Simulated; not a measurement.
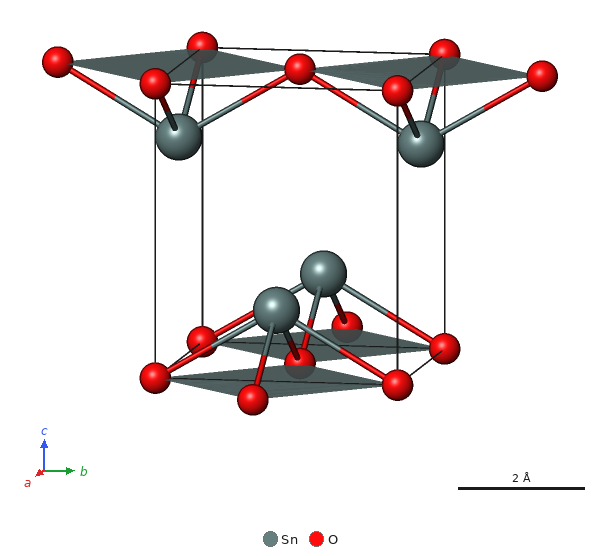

Figure 1. The structure as given in the input (polyhedral view of the cell of the calculation, seen slightly off an axis; polyhedra are completed across the faces of the cell).

# SnO: single-point calculation

- system: SnO (P4/nmm, 4 atoms in the cell)
- method: DFT PBEsol, scalar-relativistic, plane waves, PAW, PAW set soft_1, no spin polarisation

The structure derives from an entry of the Crystallography Open Database. Figures and captions count atoms from 1; the log counts them from 0 in places.

The input
```yaml
crystal:
  lattice:
    - [3.9374, 0.0, 0.0]
    - [0.0, 3.9374, 0.0]
    - [0.0, 0.0, 4.7505758764]
  atoms:
    - { symbol: Sn, position: [0.0, 0.5, 0.242465606] }
    - { symbol: Sn, position: [0.5, 0.0, 0.757534394] }
    - { symbol: O, position: [0.0, 0.0, 0.0] }
    - { symbol: O, position: [0.5, 0.5, 0.0] }
basis:
  ecutwfc: 520.0
kpoints:
  mp_grid: { grid: [10, 10, 8] }
hamiltonian:
  xc: pbesol
  pseudopotentials: { kind: paw, paw: { folder: soft_1 } }
scf:
  occupations: { method: gaussian, width: 0.15 }
output:
  forces: true
  stress: true
  eigenvalues: true
  write_density: true
  write_potential: true
  elf: true
  volumetric_format: npy
```

Run on 1 thread of Intel Xeon @ 2.50GHz (Skylake/Cascade Lake), 12 GiB of memory available, shared host.

Command:
```bash
dft run input.yaml --threads 1 --pin off --max-ram 2048MiB --backend cpu --events-out ev --progress --plain --runs-dir out
```

Log
```
Warning: [file] the record states the generating functional pbe (its physics header spells it `PBE`), which answers neither for hamiltonian.xc's functional nor for the pbesol family's — results may be inconsistent (PPs are generated against a specific XC)
Warning: [file] the record states the generating functional pbe (its physics header spells it `PBE`), which answers neither for hamiltonian.xc's functional nor for the pbesol family's — results may be inconsistent (PPs are generated against a specific XC)
Engine: dft, x86_64-unknown-linux-gnu
Pseudopotentials: kind: paw
Pseudopotential: Sn, paw, valence charge 14, recommended cutoff 420 eV (normal), [file]
Pseudopotential: O, paw, valence charge 6, recommended cutoff 420 eV (normal), [file]
Functional definition: PBEsol
  exchange = pbesol_x
  correlation = pbesol_c
Crystal: 4 atoms, lattice volume = 73.649 Å³
Basis set: ecut = 520 eV, 1985 PW (Γ), exchange–correlation on 60×60×72 points (8 copies of the dense FFT grid, shifted against one another)
Bands: 24, of which v1, the nominal top of the filled ones, is band 20 counted from 1 (19 counted from 0)
Symmetry: 16 space group operations
Space group: P4/nmm (ITA 129), of the structure as read, at distance tolerance 4.2e-5 Å
k-points: 105 of 800
Non-local potential: Sn, projectors of the file, l = 0: 2, l = 1: 2, l = 2: 2, l = 3: 1
Non-local potential: O, projectors of the file, l = 0: 2, l = 1: 2, l = 2: 1
PAW form: soft (Blöchl's): semilocal exchange-correlation on the pseudo side does not see the compensation charge
PAW frozen core: Sn, regenerated for the run's functional, and the local potential with it (the file was generated under x = pbe(κ = 0.804, μ = 0.2195149727645171), c = pbe(β = 0.06672455060314922))
PAW frozen core: O, regenerated for the run's functional, and the local potential with it (the file was generated under x = pbe(κ = 0.804, μ = 0.2195149727645171), c = pbe(β = 0.06672455060314922))
PAW one-centre angular grid: Sn, 590 points (default); XC on 64 Gauss nodes
PAW one-centre angular grid: O, 110 points (default); XC on 64 Gauss nodes
Initial density: superposition of atomic densities (chi_scale 0.1, normalization cell, long waves kept (reshape's long-wave potential 0.14 eV rms))
Initial wavefunctions: pseudopotential atomic-orbital guess
Functional: x = pbesol(κ = 0.804, μ = 0.12345679012345678), c = pbesol(β = 0.046)
SCF iter   1: F=—  HF=-13022.028034 eV  |F-HF|=—  |Δ(HF+E_count)|=         —  Δρ=5.39e-2  dr2=2.45e0  ethr=3.10e-3  ⟨swp⟩=5.7  Hψ=11563  notcnv=0
preconditioner: auto → Resta (q_TF=auto, 2.464 Å⁻¹)  ε∞=3.3  [insulator: Δε(μ)=0.218 eV  Ē_g=17.984 eV  σ=0.150 eV  W_gap=0.69  n_scr=18 (ndim 8)  ℏωp=27.4 eV  f_vac=0.000  D(μ)=0.12/eV (n_scr^D=0)  ε∞_Penn≈3.3]
SCF iter   2: F=—  HF=-13021.520706 eV  |F-HF|=—  |Δ(HF+E_count)|=   5.07e-1  Δρ=1.97e-2  dr2=3.58e-1  ethr=3.10e-3  ⟨swp⟩=4.0  Hψ=6244  notcnv=0
SCF iter   3: F=—  HF=-13021.463224 eV  |F-HF|=—  |Δ(HF+E_count)|=   5.75e-2  Δρ=6.45e-3  dr2=2.63e-2  ethr=8.94e-4  ⟨swp⟩=2.4  Hψ=4821  notcnv=0
SCF iter   4: F=—  HF=-13021.465100 eV  |F-HF|=—  |Δ(HF+E_count)|=   1.88e-3  Δρ=1.48e-3  dr2=1.91e-3  ethr=6.58e-5  ⟨swp⟩=2.0  Hψ=5127  notcnv=0
SCF iter   5: F=—  HF=-13021.465258 eV  |F-HF|=—  |Δ(HF+E_count)|=   1.58e-4  Δρ=4.02e-4  dr2=1.32e-4  ethr=4.78e-6  ⟨swp⟩=2.2  Hψ=3362  notcnv=0
SCF iter   6: F=—  HF=-13021.465381 eV  |F-HF|=—  |Δ(HF+E_count)|=   1.24e-4  Δρ=9.58e-5  dr2=6.33e-6  ethr=3.31e-7  ⟨swp⟩=2.1  Hψ=3556  notcnv=0
SCF iter   7: F=—  HF=-13021.465381 eV  |F-HF|=—  |Δ(HF+E_count)|=   8.27e-9  Δρ=3.67e-5  dr2=9.68e-7  ethr=1.58e-8  ⟨swp⟩=2.0  Hψ=4596  notcnv=0
SCF iter   8: F=-13021.465381 eV  HF=-13021.465381 eV  |F-HF|=1.53e-8  |Δ(HF+E_count)|=   1.10e-7  Δρ=8.03e-6  dr2=4.32e-8  ethr=2.50e-10  ⟨swp⟩=8.2  Hψ=19303  notcnv=0
SCF 1 converged in 8 iterations: F = -13021.465381 eV  dr2 = 4.32e-8
  greatest PAW one-centre occupation: 0.994 electrons in one spin orbital (limit 2), on the Sn atom at site 1 (counted from 0), in its partial waves of l = 2
```

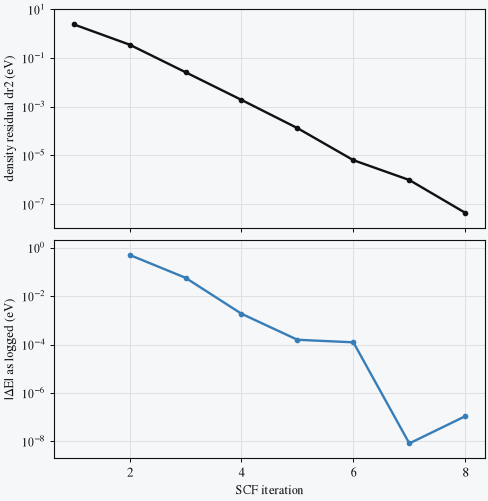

Figure 2. Convergence of the self-consistent field: density residual dr2 and size of the energy change against the SCF iteration. The residual falls at every step.

```
SCF converged after 8 iterations
Free energy (F): -13021.465381 eV
Harris-Foulkes:  -13021.465381 eV  (|F-HF|=1.53e-8)
Internal energy: -13021.464981 eV  (E = F + TS)
E sigma→0 (E₀):  -13021.465181 eV
Entropy (-TS):   -0.000401 eV (-0.100 meV/atom)
Fermi energy:    8.970805 eV
--- Per-component energies (eV) ---
  E_band       = -211.003945
  E_kinetic    = 667.115112
  E_local      = -2989.237765  (includes V_loc(G=0)·N_el)
  E_nonlocal   = 399.144011
  E_hartree    = 1391.544817
  E_xc         = -389.499796
  E_vxc        = -340.398921  (∫ρ·V_xc dr)
  E_paw        = -8903.914888  (= ΣΔE_a)
  E_vpaw       = -730.718085  (= ΣTr[D̂ρ^β])
  E_aug_tail   = 0.000619  (compensation charges beyond the density's cutoff)
  E_ewald      = -3197.257347
  E_core_change = 0.640255  (= ΣΔE_core)
  E_smearing   = -0.000401  (= −TS)
  E_closure    = -0.000000  (closes the sum)
  Σ components = -13021.465381   (vs F -13021.465381, Δ=0.00e0)
--- Forces (eV/Å), atoms counted from 1 ---
  atom   1  Sn     0.00000000     0.00000000    -0.68216773
  atom   2  Sn     0.00000000     0.00000000     0.68216773
  atom   3  O      0.00000000     0.00000000     0.00000000
  atom   4  O      0.00000000     0.00000000     0.00000000
  max |Σ_I F_I| component: 0.00e0 eV/Å
--- Stress (GPa, compression-positive) ---
       -7.356651       0.000000       0.000000
        0.000000      -7.356651       0.000000
        0.000000       0.000000      -3.709830
  P = ⅓ Tr σ = -6.1410 GPa (-61.410 kbar)
--- Band table (eV; the first three rows and the last of 105) ---
  k-point 0: bands = ["-12.6728", "-12.3583", "-12.3583", "-12.3420", "-12.3283", "-12.3184", "-12.2742", "-12.2712", "-12.2530", "-12.2530", "-10.3869", "-8.1859", "1.9959", "2.4537", "3.2391", "3.2391", "5.9422", "6.1110", "6.1110", "8.7406", "10.8762", "13.3833", "13.3833", "13.5745"]
  k-point 1: bands = ["-12.6702", "-12.3551", "-12.3551", "-12.3445", "-12.3263", "-12.3163", "-12.2761", "-12.2727", "-12.2568", "-12.2568", "-10.3808", "-8.1861", "1.3942", "3.1946", "3.2594", "3.2594", "5.9274", "6.1090", "6.1090", "8.6757", "10.6850", "12.9459", "12.9459", "13.4837"]
  k-point 2: bands = ["-12.6637", "-12.3508", "-12.3460", "-12.3460", "-12.3210", "-12.3106", "-12.2815", "-12.2772", "-12.2670", "-12.2670", "-10.3660", "-8.1864", "0.7949", "3.3094", "3.3094", "4.2001", "5.8921", "6.1035", "6.1035", "8.3733", "10.4051", "12.3205", "12.3205", "13.0282"]
  k-point 104: bands = ["-12.5757", "-12.5757", "-12.3267", "-12.3267", "-12.3044", "-12.3044", "-12.2863", "-12.2863", "-12.2586", "-12.2586", "-8.9645", "-8.9645", "0.5722", "0.5722", "3.9275", "3.9275", "6.3144", "6.3144", "6.7478", "6.7478", "11.4375", "11.4375", "13.0694", "13.0694"]
```

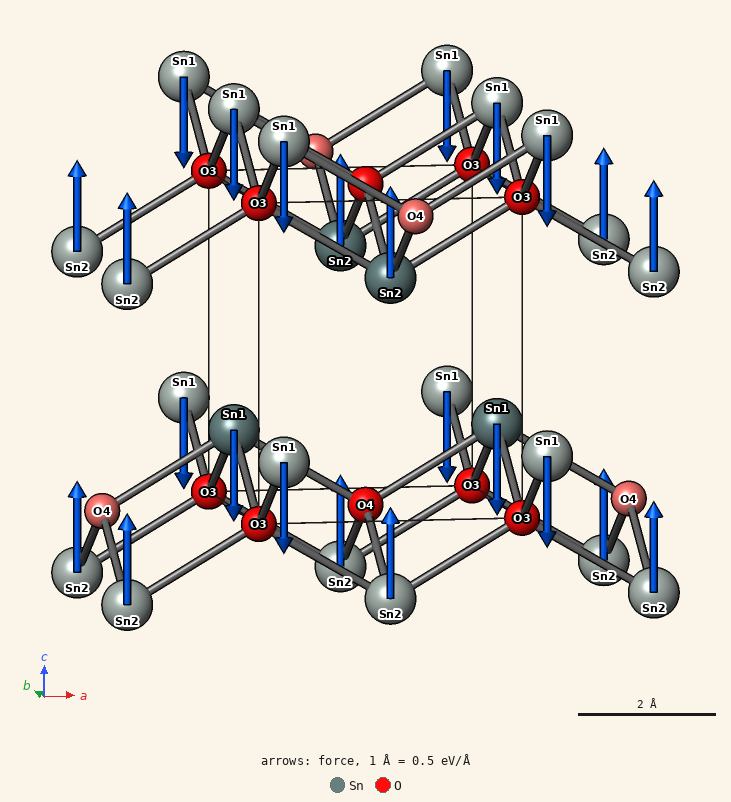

Figure 3. Forces on the atoms as blue arrows (ball-and-stick view of the cell of the calculation, seen slightly off an axis; neighbours outside the cell are drawn fainter; atoms are numbered from 1 in the order of the input). The largest act on Sn1, Sn2 (0.68 eV/Å). The geometry is not a stationary point of this energy.

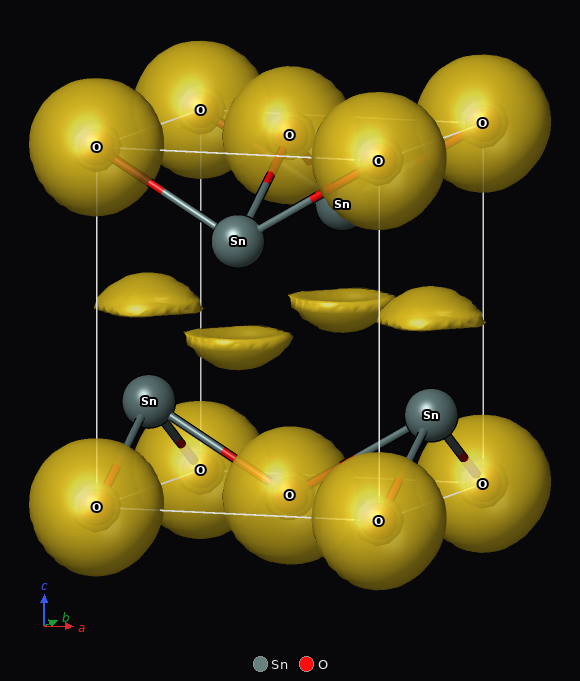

Figure 4. Isosurface of the ELF at 0.65 (yellow), seen slightly off an axis. Core shells and regions of very low density are left out. Sticks mark near contacts. The outline is the cell set on symmetry axes. Along the contacts the grid gives the following. Sn–O (2.28 Å): the ELF is about 0.20 at the midpoint. Core electrons are frozen (PAW), so the fields are smoothed inside the atomic spheres.

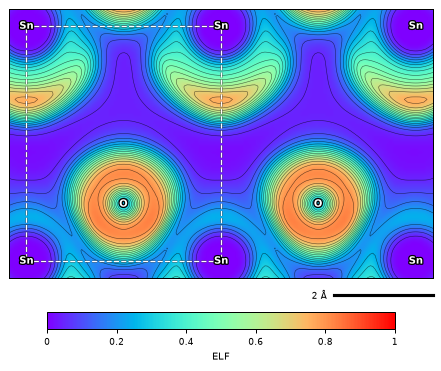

Figure 5. ELF on the (010) plane of the conventional cell. Sn–O (2.28 Å): the ELF is about 0.20 at the midpoint.

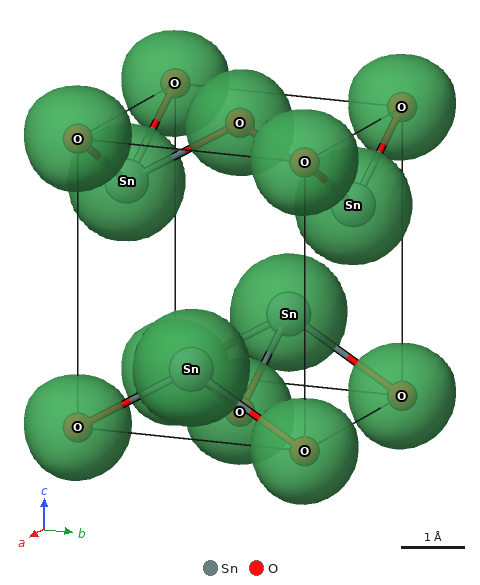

Figure 6. Isosurface of the valence charge density (pseudo) at 0.6 e/Å³ (green), seen slightly off an axis. Sticks mark near contacts. The outline is the cell set on symmetry axes. At this value the density breaks into separate islands; it holds about 75 % of the electrons treated as valence (semicore included). It is pinched off along the Sn–O (2.28 Å) contacts. On the grid the lowest density along these lines, outside the cores, is 0.42 e/Å³ (Sn–O, 2.28 Å).

Results in brief

```tsv
quantity	value
outcome	converged
space group (tolerance 0.01 Å)	P4/nmm (129)
electrons treated	40
free energy	−13021.4654 eV
Fermi energy	8.971 eV
gap on the k-point mesh	0.29 eV
pressure	−6.14 GPa
largest force (length of the vector)	0.682 eV/Å
wall time	22 s
peak memory	0.49 GiB
```

Remarks

Warnings of the run: the PAW datasets were made with another functional. The cell is under a tension of 6.1 GPa at this level, so it is not at its equilibrium volume.
